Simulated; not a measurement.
# Optical response of a layer of PbO (model structure)

Aim: how much light one layer of PbO (model structure) absorbs, and at which energies. The structure is a model built here, which may or may not match a known phase.

Calculated with an electronic-structure code; DFT, PBE, plane-wave PAW, default files, scalar-relativistic, independent-particle optical response without local fields.

### 1. The starting structure

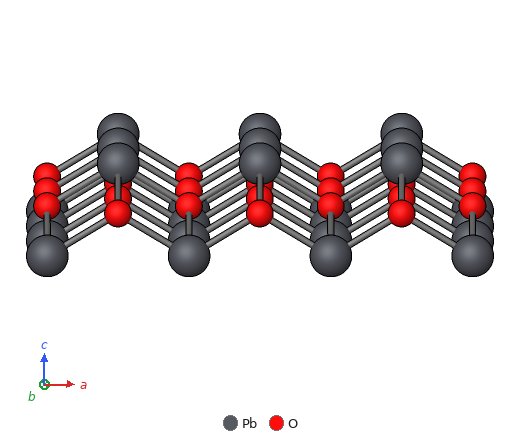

The starting structure, seen nearly edge on (lead dark grey, oxygen red). 3×3×1 cells are drawn. Some periodic images of atoms are drawn too.

The cell holds 4 atoms: 2 Pb and 2 O. Cell: a = 3.990 Å, b = 3.990 Å, c = 28.598 Å, α = 90.0°, β = 90.0°, γ = 90.0°. All Sn replaced by Pb in a single layer of SnO. Vacuum lies along c. The height across the vacuum is the one that the program set for its solve, not the one typed.

### 2. Relaxation

Spectra hang on bond lengths, so the cell is first brought to its minimum.

This step: DFT, PBE, plane-wave PAW, default files, scalar-relativistic, relaxation.

Input file input.yaml:

```yaml
crystal:
  lattice:
    - [3.99017188, 0.0, 0.0]
    - [-0.00128858, 3.99017168, 0.0]
    - [0.0, 0.0, 18.32770384]
  atoms:
    - { symbol: Pb, position: [0.0, 0.0, 0.43454613] }
    - { symbol: Pb, position: [0.5, 0.5, 0.56545387] }
    - { symbol: O, position: [0.498491, 0.001509, 0.5] }
    - { symbol: O, position: [0.998491, 0.501509, 0.5] }
  periodic: [true, true, false]
kpoints:
  mp_grid: { grid: [7, 7, 1] }
scf:
  occupations: { method: fermi_dirac, width: 0.05 }
hamiltonian:
  xc: pbe
  pseudopotentials: { kind: paw }
output:
  forces: true
  stress: true
relax:
  f_tol: 0.02
  max_steps: 50
  cell: {}
```

Command:

```console
dft run input.yaml --threads 4 --pin off --max-ram 8192MiB --backend cpu --events-out ev --progress --plain --runs-dir out
```

Numbers of over 12 decimals in the logs are rounded to 6 here.

Log:

```text
Warning: crystal.periodic: the lattice vector that does not repeat stood 0.000° off the slab's normal, 18.328 Å along it as the deck builds it. The run solves the slab on a vector along the normal, 28.598 Å long, with every atom where it was (on the deck's vector they left 15.93 Å outside them, and the widest stretch free of ions among them is 1.20 Å). A fractional position that the run reports is one of the run's ce [...]
crystal.periodic: the lattice vector that does not repeat stood 0.000° off the slab's normal, 18.328 Å along it as the deck builds it. The run solves the slab on a vector along the normal, 28.598 Å long, with every atom where it was (on the deck's vector they left 15.93 Å outside them, and the widest stretch free of ions among them is 1.20 Å). A fractional position that the run reports is one of the run's cell, which [...]
Engine: dft, x86_64-unknown-linux-gnu
Pseudopotentials: kind: paw
Pseudopotential: Pb, paw, valence charge 14, recommended cutoff 420 eV (normal), Pb.paw
Pseudopotential: O, paw, valence charge 6, recommended cutoff 420 eV (normal), O.paw
Functional definition: PBE
  parameter kappa = 0.804
  parameter beta = 0.066725
  exchange = pbe_x(kappa = kappa, mu = beta*pi^2/3)
  correlation = pbe_c(beta = beta)
Crystal: 4 atoms, lattice volume = 455.330 Å³
Basis set: ecut = 420 eV, 8943 PW (Γ), exchange–correlation on 54×54×384 points (8 copies of the dense FFT grid, shifted against one another)
Bands: 24, of which v1, the nominal top of the filled ones, is band 20 counted from 1 (19 counted from 0)
Symmetry: 4 space group operations
Space group: Aem2 (ITA 39), of the structure as read, at distance tolerance 7.7e-5 Å
k-points: 16 of 49 (time reversal used)
Non-local potential: Pb, projectors of the file, l = 0: 2, l = 1: 2, l = 2: 2, l = 3: 2
Non-local potential: O, projectors of the file, l = 0: 2, l = 1: 2, l = 2: 1
PAW form: soft (Blöchl's): semilocal exchange-correlation on the pseudo side does not see the compensation charge
PAW one-centre angular grid: Pb, 590 points (default); XC on 64 Gauss nodes
PAW one-centre angular grid: O, 110 points (default); XC on 64 Gauss nodes
Initial density: superposition of atomic densities (neutral atoms: chi_scale 0, normalization atom), corrected by the library's trained network
Initial wavefunctions: pseudopotential atomic-orbital guess
Functional: x = pbe(κ = 0.804, μ = 0.219515), c = pbe(β = 0.066725)
SCF iter   1: F=—  HF=-24947.067354 eV  |F-HF|=—  |Δ(HF+E_count)|=         —  Δρ=8.43e-4  dr2=4.31e-3  ethr=1.77e-3  ⟨swp⟩=9.2  Hψ=2340  notcnv=0
preconditioner: auto → Resta (q_TF=auto, 1.819 Å⁻¹)  ε∞=1.6  [insulator: Δε(μ)=2.627 eV  Ē_g=14.684 eV  σ=0.050 eV  W_gap=1.00  n_scr=52 (ndim 8)  ℏωp=11.0 eV  f_vac=0.781  D(μ)=0.00/eV (n_scr^D=0)  ε∞_Penn≈1.6  vacuum switching on, ρ_ref=1.6e-2 e/Å³]
SCF iter   2: F=—  HF=-24947.071682 eV  |F-HF|=—  |Δ(HF+E_count)|=   4.33e-3  Δρ=6.24e-4  dr2=2.13e-3  ethr=1.08e-5  ⟨swp⟩=3.7  Hψ=1227  notcnv=0
SCF iter   3: F=—  HF=-24947.072469 eV  |F-HF|=—  |Δ(HF+E_count)|=   7.87e-4  Δρ=4.78e-4  dr2=1.11e-3  ethr=5.34e-6  ⟨swp⟩=3.1  Hψ=832  notcnv=0
SCF iter   4: F=—  HF=-24947.072942 eV  |F-HF|=—  |Δ(HF+E_count)|=   4.73e-4  Δρ=7.86e-5  dr2=2.29e-5  ethr=2.77e-6  ⟨swp⟩=2.8  Hψ=657  notcnv=0
SCF iter   5: F=—  HF=-24947.073160 eV  |F-HF|=—  |Δ(HF+E_count)|=   2.19e-4  Δρ=1.79e-5  dr2=1.29e-6  ethr=5.73e-8  ⟨swp⟩=3.4  Hψ=946  notcnv=0
SCF iter   6: F=—  HF=-24947.073162 eV  |F-HF|=—  |Δ(HF+E_count)|=   1.30e-6  Δρ=8.31e-6  dr2=2.09e-7  ethr=3.23e-9  ⟨swp⟩=2.7  Hψ=804  notcnv=0
SCF iter   7: F=-24947.073162 eV  HF=-24947.073162 eV  |F-HF|=2.28e-8  |Δ(HF+E_count)|=   8.72e-7  Δρ=2.24e-6  dr2=3.69e-8  ethr=2.50e-10  ⟨swp⟩=6.7  Hψ=1909  notcnv=0
SCF 1 converged in 7 iterations: F = -24947.073162 eV  dr2 = 3.69e-8
  greatest PAW one-centre occupation: 0.983 electrons in one spin orbital (limit 2), on the Pb atom at site 0 (counted from 0), in its partial waves of l = 2
relax step   1: F+E_penalty+E_count = -24947.07316244 eV  Δ(F+E_penalty+E_count) = +0.000e0 eV  max|allowed force component| = 2.839e-1 eV/Å  Δτ_max = 0.0000 Å  P = +1.277 N/m  Ω = 455.330 Å³  fix = [c, alpha, beta]  reactions: c +0.000 N/m  (7 SCF iters, dr2 threshold 1.00e-7 eV, accepted)
Crystal: 4 atoms, lattice volume = 461.919 Å³
Basis set: ecut = 420 eV, 9063 PW (Γ), exchange–correlation on 54×54×384 points (8 copies of the dense FFT grid, shifted against one another)
Initial density: handed on by an earlier stage of this run
Initial wavefunctions: those handed on with the density
iter 1 solved again at ethr=2.04e-5 eV; its pass at ethr=3.10e-3 eV (dr2=8.17e-3 eV) is discarded
SCF iter   1: F=—  HF=-24947.081961 eV  |F-HF|=—  |Δ(HF+E_count)|=         —  Δρ=1.31e-3  dr2=8.37e-3  ethr=2.04e-5  ⟨swp⟩=2.1  Hψ=2870  notcnv=0
preconditioner: auto → Resta (q_TF=auto, 1.815 Å⁻¹)  ε∞=1.6  [insulator: Δε(μ)=2.587 eV  Ē_g=14.595 eV  σ=0.050 eV  W_gap=1.00  n_scr=52 (ndim 8)  ℏωp=10.9 eV  f_vac=0.776  D(μ)=0.00/eV (n_scr^D=0)  ε∞_Penn≈1.6  vacuum switching on, ρ_ref=1.5e-2 e/Å³]
SCF iter   2: F=—  HF=-24947.079953 eV  |F-HF|=—  |Δ(HF+E_count)|=   2.01e-3  Δρ=5.60e-4  dr2=1.72e-3  ethr=2.04e-5  ⟨swp⟩=2.1  Hψ=725  notcnv=0
SCF iter   3: F=—  HF=-24947.079956 eV  |F-HF|=—  |Δ(HF+E_count)|=   3.11e-6  Δρ=5.79e-4  dr2=1.60e-3  ethr=4.30e-6  ⟨swp⟩=3.5  Hψ=783  notcnv=0
SCF iter   4: F=—  HF=-24947.079718 eV  |F-HF|=—  |Δ(HF+E_count)|=   2.38e-4  Δρ=1.42e-4  dr2=5.89e-5  ethr=4.00e-6  ⟨swp⟩=2.3  Hψ=513  notcnv=0
SCF iter   5: F=—  HF=-24947.079898 eV  |F-HF|=—  |Δ(HF+E_count)|=   1.79e-4  Δρ=2.87e-5  dr2=2.68e-6  ethr=1.47e-7  ⟨swp⟩=2.6  Hψ=739  notcnv=0
SCF iter   6: F=-24947.079900 eV  HF=-24947.079900 eV  |F-HF|=7.15e-8  |Δ(HF+E_count)|=   1.81e-6  Δρ=5.07e-6  dr2=7.85e-8  ethr=1.00e-9  ⟨swp⟩=6.8  Hψ=1993  notcnv=0
SCF 2 converged in 6 iterations: F = -24947.079900 eV  dr2 = 7.85e-8
relax step   2: F+E_penalty+E_count = -24947.07989958 eV  Δ(F+E_penalty+E_count) = -6.737e-3 eV  max|allowed force component| = 2.764e-1 eV/Å  Δτ_max = 0.0253 Å  P = -0.022 N/m  Ω = 461.919 Å³  energy of the carried Pulay correction = -2.192e-3 eV  fix = [c, alpha, beta]  reactions: c -0.000 N/m  (6 SCF iters, dr2 threshold 4.00e-7 eV, accepted)
Crystal: 4 atoms, lattice volume = 466.057 Å³
Basis set: ecut = 420 eV, 9175 PW (Γ), exchange–correlation on 54×54×384 points (8 copies of the dense FFT grid, shifted against one another)
iter 1 solved again at ethr=7.93e-6 eV; its pass at ethr=3.10e-3 eV (dr2=3.17e-3 eV) is discarded
SCF iter   1: F=—  HF=-24947.086540 eV  |F-HF|=—  |Δ(HF+E_count)|=         —  Δρ=7.22e-4  dr2=3.12e-3  ethr=7.93e-6  ⟨swp⟩=2.3  Hψ=2791  notcnv=0
preconditioner: auto → Resta (q_TF=auto, 1.812 Å⁻¹)  ε∞=1.6  [insulator: Δε(μ)=2.533 eV  Ē_g=14.631 eV  σ=0.050 eV  W_gap=1.00  n_scr=52 (ndim 8)  ℏωp=10.9 eV  f_vac=0.780  D(μ)=0.00/eV (n_scr^D=0)  ε∞_Penn≈1.6  vacuum switching on, ρ_ref=1.6e-2 e/Å³]
SCF iter   2: F=—  HF=-24947.085998 eV  |F-HF|=—  |Δ(HF+E_count)|=   5.42e-4  Δρ=6.93e-4  dr2=1.77e-3  ethr=7.79e-6  ⟨swp⟩=3.1  Hψ=746  notcnv=0
SCF iter   3: F=—  HF=-24947.085781 eV  |F-HF|=—  |Δ(HF+E_count)|=   2.16e-4  Δρ=2.99e-4  dr2=5.14e-4  ethr=4.43e-6  ⟨swp⟩=3.1  Hψ=728  notcnv=0
SCF iter   4: F=—  HF=-24947.085707 eV  |F-HF|=—  |Δ(HF+E_count)|=   7.49e-5  Δρ=1.12e-4  dr2=6.92e-5  ethr=1.28e-6  ⟨swp⟩=2.2  Hψ=513  notcnv=0
SCF iter   5: F=—  HF=-24947.085863 eV  |F-HF|=—  |Δ(HF+E_count)|=   1.56e-4  Δρ=3.62e-5  dr2=6.73e-6  ethr=1.73e-7  ⟨swp⟩=2.9  Hψ=729  notcnv=0
SCF iter   6: F=-24947.085862 eV  HF=-24947.085862 eV  |F-HF|=6.98e-9  |Δ(HF+E_count)|=   3.86e-7  Δρ=3.86e-6  dr2=9.27e-8  ethr=1.00e-9  ⟨swp⟩=6.1  Hψ=2220  notcnv=0
SCF 3 converged in 6 iterations: F = -24947.085862 eV  dr2 = 9.27e-8
  greatest PAW one-centre occupation: 0.983 electrons in one spin orbital (limit 2), on the Pb atom at site 1 (counted from 0), in its partial waves of l = 2
relax step   3: F+E_penalty+E_count = -24947.08586213 eV  Δ(F+E_penalty+E_count) = -5.963e-3 eV  max|allowed force component| = 3.226e-2 eV/Å  Δτ_max = 0.0231 Å  P = +0.073 N/m  Ω = 466.057 Å³  energy of the carried Pulay correction = -3.553e-3 eV  fix = [c, alpha, beta]  reactions: c +0.000 N/m  (6 SCF iters, dr2 threshold 4.00e-7 eV, accepted)
[...]
relax step   4: F+E_penalty+E_count = -24947.08565152 eV  Δ(F+E_penalty+E_count) = +2.106e-4 eV  max|allowed force component| = 7.485e-3 eV/Å  Δτ_max = 0.0052 Å  P = +0.016 N/m  Ω = 467.794 Å³  energy of the carried Pulay correction = -4.120e-3 eV  fix = [c, alpha, beta]  reactions: c +0.000 N/m  (5 SCF iters, dr2 threshold 6.51e-8 eV, accepted)
[...]
relax step   5: F+E_penalty+E_count = -24947.09053182 eV  Δ(F+E_penalty+E_count) = -4.880e-3 eV  max|allowed force component| = 7.491e-3 eV/Å  Δτ_max = 0.0000 Å  P = +0.073 N/m  Ω = 467.794 Å³  fix = [c, alpha, beta]  reactions: c +0.000 N/m  stress off target by 7.33e-2 N/m on what of the cell is left free  SCF on the basis re-selected at this cell (its energy is not comparable with the rows above)  (6 SCF iters)
[...]
relax step   6: F+E_penalty+E_count = -24947.09031172 eV  Δ(F+E_penalty+E_count) = +2.201e-4 eV  max|allowed force component| = 2.038e-4 eV/Å  Δτ_max = 0.0024 Å  P = +0.008 N/m  Ω = 468.863 Å³  energy of the carried Pulay correction = -3.503e-4 eV  fix = [c, alpha, beta]  reactions: c +0.000 N/m  (6 SCF iters, dr2 threshold 8.74e-9 eV, accepted)
iter 1 solved again at ethr=2.62e-7 eV; its pass at ethr=3.10e-3 eV (dr2=1.05e-4 eV) is discarded
SCF iter   1: F=—  HF=-24947.090234 eV  |F-HF|=—  |Δ(HF+E_count)|=         —  Δρ=1.41e-5  dr2=4.19e-8  ethr=2.62e-7  ⟨swp⟩=5.0  Hψ=4024  notcnv=0
eigensolver tolerance schedule: the retry pair's looser diagonalisation over-reported the residual by 2506.20 of it (diagonalisation noise at 0.27 of the residual, at the tolerance the schedule requests for it); recorded, not acted on — ethr = c·dr2/N_el stays at c = 1.0e-1
preconditioner: auto → Resta (q_TF=auto, 1.810 Å⁻¹)  ε∞=1.6  [insulator: Δε(μ)=2.501 eV  Ē_g=14.618 eV  σ=0.050 eV  W_gap=1.00  n_scr=52 (ndim 8)  ℏωp=10.8 eV  f_vac=0.780  D(μ)=0.00/eV (n_scr^D=0)  ε∞_Penn≈1.6  vacuum switching on, ρ_ref=1.5e-2 e/Å³]
SCF iter   2: F=—  HF=-24947.090564 eV  |F-HF|=—  |Δ(HF+E_count)|=   3.30e-4  Δρ=6.95e-6  dr2=1.26e-8  ethr=1.05e-10  ⟨swp⟩=4.8  Hψ=1223  notcnv=0
SCF iter   3: F=—  HF=-24947.090646 eV  |F-HF|=—  |Δ(HF+E_count)|=   8.24e-5  Δρ=2.71e-6  dr2=1.00e-8  ethr=3.14e-11  ⟨swp⟩=4.1  Hψ=879  notcnv=0
SCF iter   4: F=—  HF=-24947.090666 eV  |F-HF|=—  |Δ(HF+E_count)|=   1.94e-5  Δρ=6.49e-7  dr2=1.34e-9  ethr=2.50e-11  ⟨swp⟩=3.5  Hψ=770  notcnv=0
SCF iter   5: F=—  HF=-24947.090668 eV  |F-HF|=—  |Δ(HF+E_count)|=   1.93e-6  Δρ=1.20e-7  dr2=3.90e-11  ethr=3.35e-12  ⟨swp⟩=2.9  Hψ=588  notcnv=0
SCF iter   6: F=-24947.090668 eV  HF=-24947.090668 eV  |F-HF|=1.76e-8  |Δ(HF+E_count)|=   2.70e-7  Δρ=2.47e-8  dr2=3.99e-12  ethr=1.00e-12  ⟨swp⟩=9.7  Hψ=2616  notcnv=0
SCF 7 converged in 6 iterations: F = -24947.090668 eV  dr2 = 3.99e-12
relax step   7: F+E_penalty+E_count = -24947.09066796 eV  Δ(F+E_penalty+E_count) = -3.562e-4 eV  max|allowed force component| = 1.878e-4 eV/Å  Δτ_max = 0.0000 Å  P = +0.010 N/m  Ω = 468.863 Å³  fix = [c, alpha, beta]  reactions: c +0.000 N/m  stress off target by 1.02e-2 N/m on what of the cell is left free  SCF on the basis re-selected at this cell (its energy is not comparable with the rows above)  (6 SCF iters)
basis re-selected at this cell: Δ(F+E_penalty+E_count) = -3.562e-4 eV, ΔP = +0.002 N/m vs the last step (what re-selecting the basis moved, of the pressure what is left beyond the Pulay correction that the steps carried, after the strain that the cell walked since its last selection, with what the two solves' SCF thresholds leave and, on support functions, any second-order correction that the steps lacked; it is no m [...]
SCF converged after 6 iterations
Free energy (F): -24947.090668 eV
Harris-Foulkes:  -24947.090668 eV  (|F-HF|=1.76e-8)
Internal energy: -24947.090668 eV  (E = F + TS)
E sigma→0 (E₀):  -24947.090668 eV
Fermi energy:    -3.238375 eV
--- Per-component energies (eV) ---
  E_band       = -601.807290
  E_kinetic    = 925.123494
  E_local      = -54968.011378  (includes V_loc(G=0)·N_el)
  E_nonlocal   = 797.826830
  E_hartree    = 26918.146171
  E_xc         = -587.753617
  E_vxc        = -451.288282  (∫ρ·V_xc dr)
  E_paw        = -21128.014160  (= ΣΔE_a)
  E_vpaw       = -741.755190  (= ΣTr[D̂ρ^β])
  E_aug_tail   = 0.004877  (compensation charges beyond the density's cutoff)
  E_ewald      = 23095.587115
  E_smearing   = -0.000000  (= −TS)
  E_closure    = -0.000000  (closes the sum)
  Σ components = -24947.090668   (vs F -24947.090668, Δ=0.00e0)
--- Forces (eV/Å), atoms counted from 1 ---
  atom   1  Pb    -0.00013632     0.00013627     0.00018775
  atom   2  Pb    -0.00013632     0.00013627    -0.00018775
  atom   3  O      0.00013636    -0.00013632    -0.00000000
  atom   4  O      0.00013636    -0.00013632     0.00000000
  max |Σ_I F_I| component: 8.51e-8 eV/Å
--- 2D stress c σ (N/m, compression-positive) ---
        0.010142      -0.000085       0.000000
       -0.000085       0.010142       0.000000
        0.000000       0.000000       0.000000
  P = ½ c Tr σ = 0.0101 N/m
--- Relaxed structure (5 steps of the walk, 5 accepted, 2 SCFs on fresh bases) ---
  F+E_penalty+E_count = -24947.09066796 eV   max|allowed force component| = 1.878e-4 eV/Å   (the final SCF, on the basis selected at the relaxed cell)
  cell:  # Å, volume = 468.8630 Å³
    - [4.049035, 0.000659993, 0.0]
    - [-0.000647596, 4.049035, 0.0]
    - [0.0, 0.0, 28.598477]
  atoms:
    - { symbol: Pb, position: [-0.000748775, 0.000748775, 0.278648] }
    - { symbol: Pb, position: [0.499251, 0.500749, 0.362215] }
    - { symbol: O, position: [0.499240, 0.000760225, 0.320431] }
    - { symbol: O, position: [0.999240, 0.500760, 0.320431] }
```

Run time: 13 s. Hardware: 4 threads of Intel Xeon 6975P-C (Granite Rapids), shared host; peak memory 0.92 GiB; 47 s of CPU time.

With the open boundary the program solves in a cell lengthened to 28.6 Å along the normal; volumes below are of that cell.

Step by step:

```csv
step,energy less that of the first step (eV),largest force component (eV/Å),volume (Å³)
1,0.0000,0.2839,455.33
2,-0.0067,0.2764,461.92
3,-0.0127,0.0323,466.06
4,-0.0125,0.0075,467.79
5*,-0.0174,0.0075,467.79
6,-0.0171,0.0002,468.86
7*,-0.0175,0.0002,468.86
```

Relaxation steps marked * repeat the geometry before them on a plane-wave basis chosen anew for their cell, so energy and pressure can jump there.

The run keeps the 4 symmetry operations that it works with, so distortions that break them were not tested.

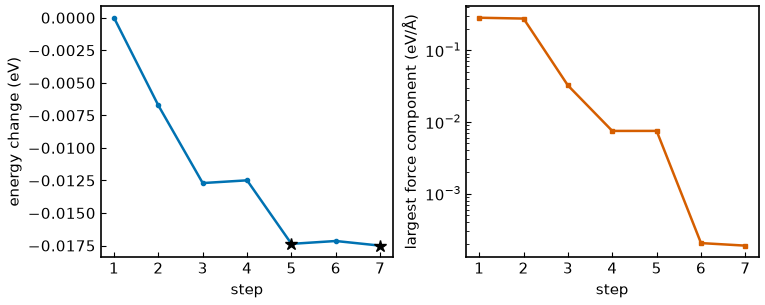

Energy and largest force along the relaxation. Stars mark steps on a basis chosen anew.

```csv
cell as run,before,after,change
a (Å),3.990,4.049,+1.5 %
b (Å),3.990,4.049,+1.5 %
γ (°),90.02,90.00,-0.0 %
```

The relaxed structure:

```cif
data_structure
_symmetry_space_group_name_H-M 'P 1'
_symmetry_Int_Tables_number 1
_cell_length_a 4.0490
_cell_length_b 4.0490
_cell_length_c 28.5985
_cell_angle_alpha 90.000
_cell_angle_beta 90.000
_cell_angle_gamma 90.000
_cell_volume 468.86
loop_
_atom_site_label
_atom_site_type_symbol
_atom_site_fract_x
_atom_site_fract_y
_atom_site_fract_z
_atom_site_occupancy
Pb1 Pb 0.99925 0.00075 0.27865 1
Pb2 Pb 0.49925 0.50075 0.36221 1
O3 O 0.49924 0.00076 0.32043 1
O4 O 0.99924 0.50076 0.32043 1
```

The relaxation ends with a largest force component of 1.9e-4 eV/Å.

(Part 1 of 2 ends here.)

[Logs are printed without paths, hosts, clocks, repeated set-up lines and the standing remarks that a program may print on its own settings, such as how far it seeks lower states.]

[Hosts, paths, dates, database ids (printed as entryN), source tags and the programs' standing remarks are cut or masked in the printed files.]
